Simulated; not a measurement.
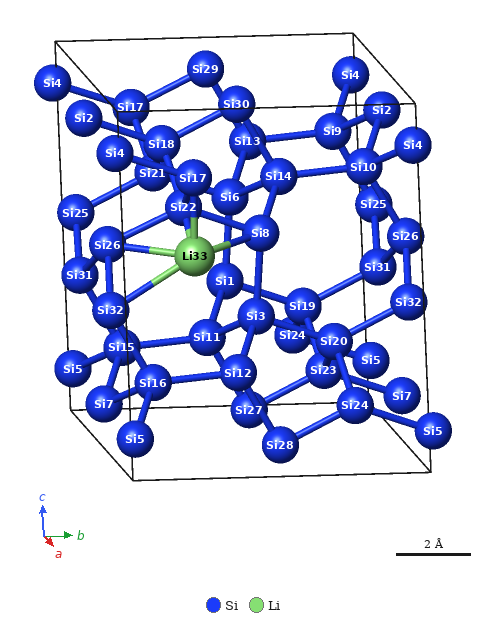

Figure 1. The structure as given in the input (ball-and-stick view of the cell of the calculation, seen slightly off an axis; atoms are numbered from 1 in the order of the input). An atom can appear more than once, as a periodic image. Near neighbours in the periodic cell (some may lie outside the picture): Si has 4 Si at 2.27 to 2.43 Å; Si has 1 Li at 1.85 to 2.77 Å and 4 Si at 2.29 to 2.43 Å; Li has 6 Si at 1.85 to 2.77 Å.

Geometry relaxation of LiSi32 (part 1 of 3)

- system: LiSi32 (defect cell, 33 atoms in the cell)
- method: DFT PBE, scalar-relativistic, plane waves, PAW, spin-polarised

The structure derives from a Materials Project entry. Figures and captions count atoms from 1; the log counts them from 0 in places.

## The input
```yaml
crystal:
  lattice:
    - [-1.0e-06, -7.691861, 0.0]
    - [6.1674, 1.922965, 6.288814]
    - [-7.661131, 1.922965, 6.288814]
  atoms:
    - { symbol: Si, position: [0.218491, 0.492512, 0.381452] }
    - { symbol: Si, position: [0.468491, 0.992512, 0.881452] }
    - { symbol: Si, position: [0.718491, 0.492512, 0.381452] }
    - { symbol: Si, position: [0.968491, 0.992512, 0.881452] }
    - { symbol: Si, position: [0.031509, 0.007488, 0.118548] }
    - { symbol: Si, position: [0.2769360778, 0.509366458, 0.6195944012] }
    - { symbol: Si, position: [0.531509, 0.007488, 0.118548] }
    - { symbol: Si, position: [0.7881096476, 0.5055305069, 0.6194104989] }
    - { symbol: Si, position: [0.163349, 0.885698, 0.767698] }
    - { symbol: Si, position: [0.663349, 0.885698, 0.767698] }
    - { symbol: Si, position: [0.413349, 0.385698, 0.267698] }
    - { symbol: Si, position: [0.913349, 0.385698, 0.267698] }
    - { symbol: Si, position: [0.086651, 0.614302, 0.732302] }
    - { symbol: Si, position: [0.586651, 0.614302, 0.732302] }
    - { symbol: Si, position: [0.336651, 0.114302, 0.232302] }
    - { symbol: Si, position: [0.836651, 0.114302, 0.232302] }
    - { symbol: Si, position: [0.0109743441, 0.2435125361, 0.8178974738], spin: 0.5 }
    - { symbol: Si, position: [0.514327, 0.241397, 0.815911] }
    - { symbol: Si, position: [0.264327, 0.741397, 0.315911] }
    - { symbol: Si, position: [0.764327, 0.741397, 0.315911] }
    - { symbol: Si, position: [0.2341298875, 0.2632670367, 0.6826063592], spin: 0.5 }
    - { symbol: Si, position: [0.7390153818, 0.2603643342, 0.6852619018], spin: 0.5 }
    - { symbol: Si, position: [0.485673, 0.758603, 0.184089] }
    - { symbol: Si, position: [0.985673, 0.758603, 0.184089] }
    - { symbol: Si, position: [0.1526725681, 0.0151469235, 0.5647405461] }
    - { symbol: Si, position: [0.6490118833, 0.018616311, 0.5728413463] }
    - { symbol: Si, position: [0.396394, 0.519898, 0.065679] }
    - { symbol: Si, position: [0.896394, 0.519898, 0.065679] }
    - { symbol: Si, position: [0.103606, 0.480102, 0.934321] }
    - { symbol: Si, position: [0.603606, 0.480102, 0.934321] }
    - { symbol: Si, position: [0.353606, 0.980102, 0.434321] }
    - { symbol: Si, position: [0.8510007629, 0.9795012556, 0.4338002194] }
    - { symbol: Li, position: [0.9176014992, 0.2549816722, 0.5873109577], spin: 0.5 }
magnetization:
  spin_polarized: true
basis:
  ecutwfc: 420
  fft_grid_basis: typed
kpoints:
  mp_grid: { grid: [2, 2, 1] }
hamiltonian:
  xc: pbe
  pseudopotentials: { kind: paw }
scf:
  occupations: { method: gaussian, width: 0.05 }
output:
  forces: true
  stress: false
  eigenvalues: false
  bader: false
  write_density: false
  volumetric_format: npy
  populations: true
relax:
  adjacent_minimum: "off"
  max_steps: 30
  f_tol: 0.05
```

Launched with:
```bash
dft run input.yaml --threads 4 --pin off --max-ram 10240MiB --backend cpu --events-out ev --progress --plain --runs-dir out
```

## The program's output
```
settings of this run that can trade accuracy for cost: output.eigenvalues: false. Do not mix this run's numbers with those of runs without the same settings; the input reference describes each key
Engine: dft, x86_64-unknown-linux-gnu
Pseudopotentials: kind: paw
Pseudopotential: Si, paw, valence charge 4, recommended cutoff 420 eV (normal), Si.paw
Pseudopotential: Li, paw, valence charge 3, recommended cutoff 420 eV (normal), Li.paw
Functional definition: PBE
  parameter kappa = 0.804
  parameter beta = 0.06672455060314922
  exchange = pbe_x(kappa = kappa, mu = beta*pi^2/3)
  correlation = pbe_c(beta = beta)
Crystal: 33 atoms, lattice volume = 668.923 Å³
Basis set: ecut = 420 eV, 13067 PW (Γ), exchange–correlation on 108×128×144 points (8 copies of the dense FFT grid, shifted against one another)
Bands: 100, of which v1, the nominal top of the filled ones, is band 66 counted from 1 (65 counted from 0)
Symmetry: 1 space group operations
Space group: P1 (ITA 1), of the structure as read, at distance tolerance 8.7e-5 Å
Magnetic group: BNS 1.1 (UNI 1), of the structure as read, at distance tolerance 8.7e-5 Å
k-points: 4
Non-local potential: Si, projectors of the file, l = 0: 2, l = 1: 2, l = 2: 2
Non-local potential: Li, projectors of the file, l = 0: 3, l = 1: 2, l = 2: 1
PAW form: soft (Blöchl's): semilocal exchange-correlation on the pseudo side does not see the compensation charge
PAW one-centre angular grid: Si, 110 points (default); XC on 64 Gauss nodes
PAW one-centre angular grid: Li, 110 points (default); XC on 64 Gauss nodes
Initial density: superposition of atomic densities (chi_scale 0.1, normalization cell, long waves kept (reshape's long-wave potential 0.08 eV rms))
Starting moments: Σ|m| = 2 μB on 4 of 33 sites
Initial wavefunctions: pseudopotential atomic-orbital guess
Functional: x = pbe(κ = 0.804, μ = 0.2195149727645171), c = pbe(β = 0.06672455060314922)
SCF iter   1: F=—  HF=-20550.698767 eV  |F-HF|=—  |Δ(HF+E_count)|=         —  Δρ=2.59e-2 (↑2.36e-2 ↓2.59e-2)  dr2=2.12e1  dr2_m=5.42e-1  M=0.015 μB ∫|m|=0.431 μB  β_m=0.30  ethr=3.10e-3  ⟨swp⟩=7.1  Hψ=4048  notcnv=0  defer=41
preconditioner: auto → Resta (q_TF=auto, 2.079 Å⁻¹)  ε∞=5.1  [insulator: Δε(μ)=0.131 eV  Ē_g=8.016 eV  σ=0.050 eV  W_gap=0.94  n_scr=106 (ndim 8)  ℏωp=16.3 eV  f_vac=0.000  D(μ)=1.09/eV (n_scr^D=0)  ε∞_Penn≈5.1]
spin=Collinear: Resta preconditioning applied to the charge; magnetization (m = ρ↑ − ρ↓) channel mixes plain (no charge-response kernel on spin).
SCF iter   2: F=—  HF=-20548.214861 eV  |F-HF|=—  |Δ(HF+E_count)|=    2.48e0  Δρ=1.87e-2 (↑1.74e-2 ↓1.87e-2)  dr2=9.82e0  dr2_m=2.65e-1  M=0.284 μB ∫|m|=0.436 μB  β_m=0.30  ethr=3.10e-3  ⟨swp⟩=2.9  Hψ=978  notcnv=0  defer=195
preconditioner: auto → Kerker (q_TF=auto, 2.079 Å⁻¹)  [metal: Δε(μ)=0.029 eV  Ē_g=7.980 eV  σ=0.050 eV  W_gap=0.31  n_scr=106 (ndim 8)  ℏωp=16.3 eV  f_vac=0.000  D(μ)=6.96/eV (n_scr^D=26)]
spin=Collinear: Kerker preconditioning applied to the charge; magnetization (m = ρ↑ − ρ↓) channel mixes plain (no charge-response kernel on spin).
SCF iter   3: F=—  HF=-20546.253766 eV  |F-HF|=—  |Δ(HF+E_count)|=    1.96e0  Δρ=7.08e-3 (↑7.08e-3 ↓6.60e-3)  dr2=1.92e0  dr2_m=1.36e-1  M=0.242 μB ∫|m|=0.350 μB  β_m=0.30  ethr=3.10e-3  ⟨swp⟩=3.0  Hψ=1029  notcnv=0  defer=195
SCF iter   4: F=—  HF=-20546.056803 eV  |F-HF|=—  |Δ(HF+E_count)|=   1.97e-1  Δρ=3.66e-3 (↑3.63e-3 ↓3.66e-3)  dr2=1.60e-1  dr2_m=6.79e-2  M=0.289 μB ∫|m|=0.370 μB  β_m=0.30  ethr=1.46e-3  ⟨swp⟩=3.1  Hψ=989  notcnv=0  defer=208
SCF iter   5: F=—  HF=-20546.082513 eV  |F-HF|=—  |Δ(HF+E_count)|=   2.57e-2  Δρ=2.64e-3 (↑2.59e-3 ↓2.64e-3)  dr2=4.36e-2  dr2_m=3.46e-2  M=0.271 μB ∫|m|=0.342 μB  β_m=0.30  ethr=1.22e-4  ⟨swp⟩=2.8  Hψ=1031  notcnv=0  defer=208
SCF iter   6: F=—  HF=-20546.119335 eV  |F-HF|=—  |Δ(HF+E_count)|=   3.68e-2  Δρ=1.79e-3 (↑1.79e-3 ↓1.66e-3)  dr2=9.97e-3  dr2_m=1.76e-2  M=0.263 μB ∫|m|=0.322 μB  β_m=0.30  ethr=3.33e-5  ⟨swp⟩=2.0  Hψ=1344  notcnv=0  defer=208
SCF iter   7: F=—  HF=-20546.124935 eV  |F-HF|=—  |Δ(HF+E_count)|=   5.60e-3  Δρ=1.24e-3 (↑1.24e-3 ↓1.22e-3)  dr2=2.16e-3  dr2_m=9.04e-3  M=0.253 μB ∫|m|=0.304 μB  β_m=0.30  ethr=7.61e-6  ⟨swp⟩=2.4  Hψ=1080  notcnv=0  defer=208
Mixer restart at iter 7: flushing history
spin-set hold released at iteration 7 (site moments contracting): the magnetisation degrees of freedom join the quasi-Newton model from the next iteration; the mixer history was flushed
SCF iter   8: F=—  HF=-20546.128267 eV  |F-HF|=—  |Δ(HF+E_count)|=   3.33e-3  Δρ=8.94e-4 (↑8.94e-4 ↓8.80e-4)  dr2=1.44e-3  dr2_m=4.66e-3  M=0.245 μB ∫|m|=0.291 μB  β_m=0.65  ethr=1.65e-6  ⟨swp⟩=2.2  Hψ=955  notcnv=0  defer=208
SCF iter   9: F=—  HF=-20546.132846 eV  |F-HF|=—  |Δ(HF+E_count)|=   4.58e-3  Δρ=7.77e-5 (↑7.02e-5 ↓7.77e-5)  dr2=1.94e-4  dr2_m=2.07e-5  M=0.216 μB ∫|m|=0.248 μB  β_m=0.82  ethr=1.10e-6  ⟨swp⟩=2.0  Hψ=1146  notcnv=0  defer=208
SCF iter  10: F=—  HF=-20546.133057 eV  |F-HF|=—  |Δ(HF+E_count)|=   2.11e-4  Δρ=3.99e-5 (↑3.55e-5 ↓3.99e-5)  dr2=6.46e-5  dr2_m=5.02e-6  M=0.201 μB ∫|m|=0.230 μB  β_m=0.91  ethr=1.48e-7  ⟨swp⟩=2.0  Hψ=1136  notcnv=0  defer=208
SCF iter  11: F=—  HF=-20546.133156 eV  |F-HF|=—  |Δ(HF+E_count)|=   9.92e-5  Δρ=2.07e-5 (↑2.04e-5 ↓2.07e-5)  dr2=3.40e-6  dr2_m=2.40e-6  M=0.176 μB ∫|m|=0.201 μB  β_m=0.96  ethr=4.77e-8  ⟨swp⟩=4.0  Hψ=2393  notcnv=0
SCF iter  12: F=—  HF=-20546.133183 eV  |F-HF|=—  |Δ(HF+E_count)|=   2.69e-5  Δρ=1.53e-5 (↑1.53e-5 ↓1.49e-5)  dr2=2.34e-7  dr2_m=1.38e-6  M=0.157 μB ∫|m|=0.179 μB  β_m=0.98  ethr=2.60e-9  ⟨swp⟩=3.2  Hψ=1878  notcnv=0
SCF iter  13: F=—  HF=-20546.133200 eV  |F-HF|=—  |Δ(HF+E_count)|=   1.74e-5  Δρ=1.23e-5 (↑1.23e-5 ↓1.23e-5)  dr2=1.01e-7  dr2_m=9.28e-7  M=0.141 μB ∫|m|=0.160 μB  β_m=0.99  ethr=1.79e-10  ⟨swp⟩=3.0  Hψ=1876  notcnv=0
SCF iter  14: F=—  HF=-20546.133229 eV  |F-HF|=—  |Δ(HF+E_count)|=   2.89e-5  Δρ=7.60e-6 (↑7.60e-6 ↓7.52e-6)  dr2=1.21e-7  dr2_m=3.43e-7  M=0.101 μB ∫|m|=0.115 μB  β_m=0.99  ethr=7.71e-11  ⟨swp⟩=4.0  Hψ=2160  notcnv=0
SCF iter  15: F=—  HF=-20546.133242 eV  |F-HF|=—  |Δ(HF+E_count)|=   1.31e-5  Δρ=4.88e-6 (↑4.78e-6 ↓4.88e-6)  dr2=9.29e-8  dr2_m=1.39e-7  M=0.072 μB ∫|m|=0.082 μB  β_m=0.97  ethr=7.71e-11  ⟨swp⟩=3.6  Hψ=1883  notcnv=0
SCF iter  16: F=-20546.133253 eV  HF=-20546.133253 eV  |F-HF|=1.06e-9  |Δ(HF+E_count)|=   1.06e-5  Δρ=1.77e-6 (↑1.77e-6 ↓1.72e-6)  dr2=8.17e-8  dr2_m=1.62e-8  M=0.025 μB ∫|m|=0.028 μB  ethr=7.09e-11  ⟨swp⟩=4.0  Hψ=2313  notcnv=0
WARN: the starting moments were not kept: the SCF closed with an absolute magnetisation of 2.7e-2 μB, where they sum to 2 μB in size (4 sites). That is at most 0.1 of that sum. Measured as dr2_m measures the in/out step, that magnetisation stands 9.9e-6 eV from none, at or under the dr2_threshold of 6.3e-5 eV: it is no larger than a step whose dr2_m would equal this threshold. The system may hold no moment; this SCF shows only that its start led to no more than that. To try another start: raise the starting moments (crystal.atoms[].spin, magnetization.per_species, magnetization.initial_magnetization, or on a non-collinear deck that types none of these the spinor_matrix: blocks that start its atoms; where the total moment is fixed, keep their sum and leave initial_magnetization as it is; typed ones take the place of any that the run laid by itself, positive ones on a crystal's lanthanoids without a Hubbard term where scf.initial_density.shell_occupations: [] is typed) or, if the notice of its spin-set hold's release reads "site moments contracting" or "site moments show no strong build", lengthen the hold (scf.mixing.spin_hold: { on: { confirm: 4 } }). Each may lead to a state that holds a moment. A second SCF, from the converged charge density, with the starting moments and any scf.initial_density.shell_occupations laid on it anew, would have followed, and was not run: the deck does not ask for one (magnetization.retry_lost_moments is false, the default). To let it run, set magnetization.retry_lost_moments: true and run the deck again, where that key's refused combinations let it; where memory then withholds it, that run's warning says so.
SCF 1 converged in 16 iterations: F = -20546.133253 eV  dr2 = 8.17e-8
  greatest PAW one-centre occupation: 1.000 electrons in one spin orbital (limit 2), on the Li atom at site 32 (counted from 0), in its partial waves of l = 0
relax step   1: F+E_penalty+E_count = -20546.13325301 eV  Δ(F+E_penalty+E_count) = +0.000e0 eV  max|allowed force component| = 4.876e0 eV/Å  Δτ_max = 0.0000 Å  (16 SCF iters, dr2 threshold 6.25e-5 eV, accepted)
Initial density: handed on by an earlier stage of this run
Starting moments: Σ|m| = 2 μB on 4 of 33 sites; this step starts from the density that it was given
Initial wavefunctions: those handed on with the density
iter 1 solved again at ethr=1.06e-4 eV; its pass at ethr=3.10e-3 eV (dr2=1.39e-1 eV) is discarded
SCF iter   1: F=—  HF=-20546.833427 eV  |F-HF|=—  |Δ(HF+E_count)|=         —  Δρ=3.90e-3 (↑3.38e-3 ↓3.90e-3)  dr2=1.38e-1  dr2_m=6.64e-2  M=0.042 μB ∫|m|=0.078 μB  β_m=0.30  ethr=1.06e-4  ⟨swp⟩=1.1  Hψ=2661  notcnv=0  defer=207
preconditioner: auto → Kerker (q_TF=auto, 2.079 Å⁻¹)  [metal: Δε(μ)=0.010 eV  Ē_g=7.887 eV  σ=0.050 eV  W_gap=0.11  n_scr=106 (ndim 8)  ℏωp=16.3 eV  f_vac=0.000  D(μ)=11.11/eV (n_scr^D=62)]
spin=Collinear: Kerker preconditioning applied to the charge; magnetization (m = ρ↑ − ρ↓) channel mixes plain (no charge-response kernel on spin).
SCF iter   2: F=—  HF=-20546.890663 eV  |F-HF|=—  |Δ(HF+E_count)|=   5.72e-2  Δρ=2.88e-3 (↑2.45e-3 ↓2.88e-3)  dr2=7.19e-2  dr2_m=3.58e-2  M=0.041 μB ∫|m|=0.070 μB  β_m=0.65  ethr=1.05e-4  ⟨swp⟩=2.0  Hψ=601  notcnv=0  defer=207
SCF iter   3: F=—  HF=-20546.985534 eV  |F-HF|=—  |Δ(HF+E_count)|=   9.49e-2  Δρ=2.38e-4 (↑2.38e-4 ↓1.41e-4)  dr2=6.37e-4  dr2_m=1.33e-4  M=0.040 μB ∫|m|=0.046 μB  β_m=0.82  ethr=5.49e-5  ⟨swp⟩=2.0  Hψ=1175  notcnv=0  defer=207
SCF iter   4: F=—  HF=-20546.985611 eV  |F-HF|=—  |Δ(HF+E_count)|=   7.71e-5  Δρ=4.64e-5 (↑4.64e-5 ↓4.40e-5)  dr2=1.04e-4  dr2_m=3.33e-6  M=0.040 μB ∫|m|=0.045 μB  β_m=0.89  ethr=4.86e-7  ⟨swp⟩=2.0  Hψ=1327  notcnv=0  defer=207
iter 5 did not close the SCF: its close was put off for a magnetic moment that had not settled (scf_convergence_deferred on its scf_iter line)
SCF iter   5: F=-20546.985617 eV  HF=-20546.985625 eV  |F-HF|=8.02e-6  |Δ(HF+E_count)|=   1.39e-5  Δρ=1.73e-5 (↑1.73e-5 ↓1.46e-5)  dr2=2.53e-5  dr2_m=2.10e-7  M=0.040 μB ∫|m|=0.045 μB  β_m=0.94  ethr=7.63e-8  ⟨swp⟩=1.5  Hψ=1951  notcnv=0
SCF iter   6: F=-20546.985628 eV  HF=-20546.985628 eV  |F-HF|=1.24e-7  |Δ(HF+E_count)|=   2.71e-6  Δρ=4.02e-6 (↑4.02e-6 ↓3.89e-6)  dr2=1.59e-6  dr2_m=3.97e-9  M=0.039 μB ∫|m|=0.045 μB  ethr=1.93e-8  ⟨swp⟩=1.0  Hψ=1951  notcnv=0
the starting moments were not kept: the SCF closed with an absolute magnetisation of 4.4e-2 μB, where they sum to 2 μB in size (4 sites). That is at most 0.1 of that sum. Measured as dr2_m measures the in/out step, that magnetisation stands 2.6e-5 eV from none, at or under the dr2_threshold of 1.0e-4 eV: it is no larger than a step whose dr2_m would equal this threshold.
SCF 2 converged in 6 iterations: F = -20546.985628 eV  dr2 = 1.59e-6
[... from here on the iterations of each SCF are left out, up to the last one ...]
relax step   2: F+E_penalty+E_count = -20546.98562774 eV  Δ(F+E_penalty+E_count) = -8.524e-1 eV  max|allowed force component| = 2.649e0 eV/Å  Δτ_max = 0.1432 Å  (6 SCF iters, dr2 threshold 1.00e-4 eV, accepted)
preconditioner: auto → Kerker (q_TF=auto, 2.079 Å⁻¹)  [metal: Δε(μ)=0.002 eV  Ē_g=7.860 eV  σ=0.050 eV  W_gap=0.02  n_scr=106 (ndim 8)  ℏωp=16.3 eV  f_vac=0.000  D(μ)=11.11/eV (n_scr^D=62)]
spin=Collinear: Kerker preconditioning applied to the charge; magnetization (m = ρ↑ − ρ↓) channel mixes plain (no charge-response kernel on spin).
the starting moments were not kept: the SCF closed with an absolute magnetisation of 5.9e-2 μB, where they sum to 2 μB in size (4 sites). That is at most 0.1 of that sum. Measured as dr2_m measures the in/out step, that magnetisation stands 4.7e-5 eV from none, at or under the dr2_threshold of 1.0e-4 eV: it is no larger than a step whose dr2_m would equal this threshold.
SCF 3 converged in 6 iterations: F = -20547.551130 eV  dr2 = 2.22e-6
relax step   3: F+E_penalty+E_count = -20547.55112958 eV  Δ(F+E_penalty+E_count) = -5.655e-1 eV  max|allowed force component| = 8.679e-1 eV/Å  Δτ_max = 0.1947 Å  (6 SCF iters, dr2 threshold 1.00e-4 eV, accepted)
preconditioner: auto → Kerker (q_TF=auto, 2.079 Å⁻¹)  [metal: Δε(μ)=0.018 eV  Ē_g=7.853 eV  σ=0.050 eV  W_gap=0.20  n_scr=106 (ndim 8)  ℏωp=16.3 eV  f_vac=0.000  D(μ)=10.59/eV (n_scr^D=52)]
spin=Collinear: Kerker preconditioning applied to the charge; magnetization (m = ρ↑ − ρ↓) channel mixes plain (no charge-response kernel on spin).
the starting moments were not kept: the SCF closed with an absolute magnetisation of 5.1e-2 μB, where they sum to 2 μB in size (4 sites). That is at most 0.1 of that sum. Measured as dr2_m measures the in/out step, that magnetisation stands 3.5e-5 eV from none, at or under the dr2_threshold of 8.1e-5 eV: it is no larger than a step whose dr2_m would equal this threshold.
SCF 4 converged in 6 iterations: F = -20547.735073 eV  dr2 = 2.20e-6
relax step   4: F+E_penalty+E_count = -20547.73507261 eV  Δ(F+E_penalty+E_count) = -1.839e-1 eV  max|allowed force component| = 4.255e-1 eV/Å  Δτ_max = 0.1948 Å  (6 SCF iters, dr2 threshold 8.09e-5 eV, accepted)
preconditioner: auto → Kerker (q_TF=auto, 2.079 Å⁻¹)  [metal: Δε(μ)=0.036 eV  Ē_g=7.853 eV  σ=0.050 eV  W_gap=0.39  n_scr=106 (ndim 8)  ℏωp=16.3 eV  f_vac=0.000  D(μ)=9.85/eV (n_scr^D=48)]
spin=Collinear: Kerker preconditioning applied to the charge; magnetization (m = ρ↑ − ρ↓) channel mixes plain (no charge-response kernel on spin).
the starting moments were not kept: the SCF closed with an absolute magnetisation of 1.9e-2 μB, where they sum to 2 μB in size (4 sites). That is at most 0.1 of that sum. Measured as dr2_m measures the in/out step, that magnetisation stands 4.8e-6 eV from none, at or under the dr2_threshold of 1.9e-5 eV: it is no larger than a step whose dr2_m would equal this threshold.
SCF 5 converged in 8 iterations: F = -20547.811290 eV  dr2 = 1.59e-8
```

The run behind this (33 atoms in its input) took 32 s on 4 threads of Intel Xeon 6975P-C (Granite Rapids), with a peak memory of 2 GiB. The host was shared with other jobs. The program was a development build.
